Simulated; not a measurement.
**Cu10CO (slab): density, localisation and related maps**

Input file:

```
crystal:
  lattice:
    - [5.0378287988, 0.0, 0.0]
    - [0.0, 3.5622829061, 0.0]
    - [0.0, 0.0, 23.7695828997]
  atoms:
    - { symbol: Cu, position: [0.25, 0.5, 0.1682822966] }
    - { symbol: Cu, position: [0.75, 0.5, 0.1682822966] }
    - { symbol: Cu, position: [0.0, 0.0, 0.2212683841] }
    - { symbol: Cu, position: [0.5, 0.0, 0.2212683841] }
    - { symbol: Cu, position: [0.25, 0.5, 0.2745893242] }
    - { symbol: Cu, position: [0.75, 0.5, 0.2745893242] }
    - { symbol: Cu, position: [0.0, 0.0, 0.3296597603] }
    - { symbol: Cu, position: [0.5, 0.0, 0.3296597603] }
    - { symbol: Cu, position: [0.25, 0.5, 0.3794590312] }
    - { symbol: Cu, position: [0.75, 0.5, 0.3794590312] }
    - { symbol: O, position: [0.4166666667, 0.75, 0.5309130982] }
    - { symbol: C, position: [0.4166666667, 0.75, 0.5792942585] }
basis:
  ecutwfc: 420
kpoints:
  mp_grid: { grid: [5, 8, 1] }
hamiltonian:
  xc: pbe
  pseudopotentials: { kind: paw, paw: { folder: soft_1 } }
  dispersion: d3bj
scf:
  occupations: { method: gaussian, width: 0.1 }
output:
  forces: true
  eigenvalues: true
  write_density: true
  write_potential: true
  elf: true
  volumetric_format: npy
efield:
  axis: 3
  dipole_correction: true
  ramp_width: 0.04
```

Run with:

```sh
dft run input.yaml --threads 4 --pin off --max-ram 12288MiB --backend cpu --events-out ev --progress --plain --runs-dir out
```

A point of a scan over the structure, not its minimum; not relaxed (largest force 1.5 eV/Å); computed without spin polarisation; PAW files of the earlier set (soft_1).

All numbers below come from DFT PBE+D3(BJ), scalar-relativistic, plane waves, PAW.

In a PAW calculation such maps are meaningful between the atoms, not at the nuclei.

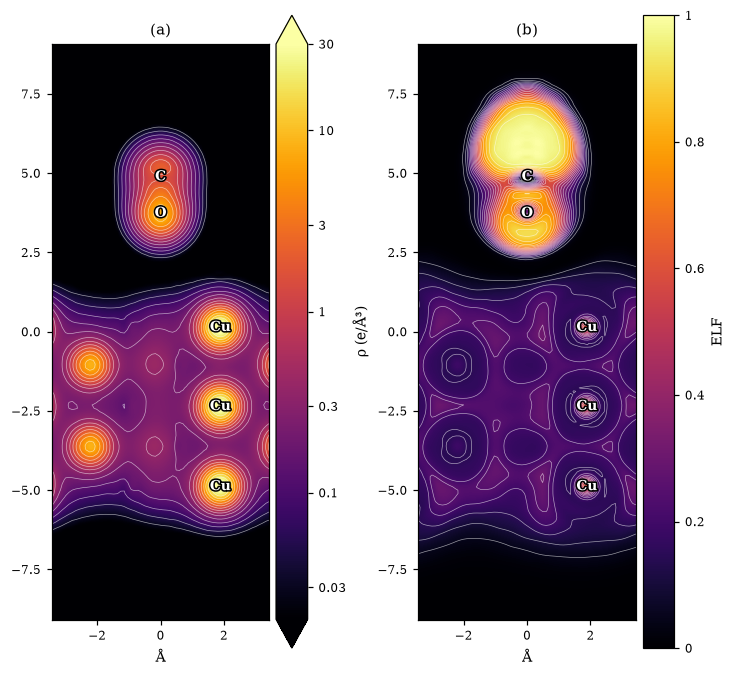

Figure 1. (a) valence charge density (pseudo); (b) electron localisation function on the (110) plane of the calculation cell, a cut from vacuum to vacuum.

Q: Interpret the plot.

A: Atoms in the plane: Cu, O and C. Atoms just off the plane (Cu, 0.5 Å away) can leave unmarked features too. C–O (1.15 Å): ρ at the midpoint is about 3.9 e/Å³; the ELF peaks at about 0.85 between the atoms. Cu–Cu (2.49 Å): ρ is about 0.34 e/Å³ halfway; the ELF is about 0.20 at the midpoint; no localised pair shows between them. Cu–Cu (2.53 Å): ρ is about 0.28 e/Å³ halfway; the ELF is about 0.20 at the midpoint: no localised pair shows between them. The density dies away to nearly zero in the vacuum. The ELF also peaks beside O, away from the bonds: lone-pair regions. The features right at Cu lie inside the PAW spheres, where the map follows smoothed inner orbitals and isn't to be read closely.

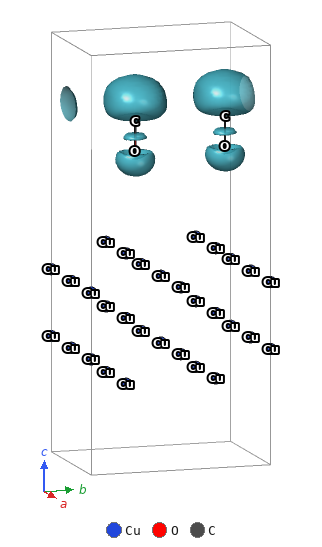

Figure 2. Isosurface of the ELF at 0.8 (cyan), seen slightly off an axis. Only the valence region is drawn (cores and ρ < 0.01 e/Å³ removed). Sticks mark near contacts.

Q: Describe the localisation domains.

A: The surface consists of one region between bonded C–O atoms, one lobe on C, pointing away from the bonds (lone pairs) and one lobe on O, pointing away from the bonds (lone pairs, which may merge into one lobe), counted in one cell of 12 atoms. Counts are for one cell; the picture repeats the cell along the surface. Along the contacts the grid gives the following. Cu–Cu (2.48 Å): the ELF is about 0.20 at the midpoint: no shared electron pair shows on this line.

Q: Does the calculation make it a metal, or give it a gap?

A: It is gapless in this calculation (a metal or semimetal).

The PBE+D3(BJ) single point behind this (12 atoms in its input) took 45 s (wall time) on 4 threads of Arm Neoverse V2, with a peak memory of 1.7 GiB. The host was shared with other jobs. The program was a development build.
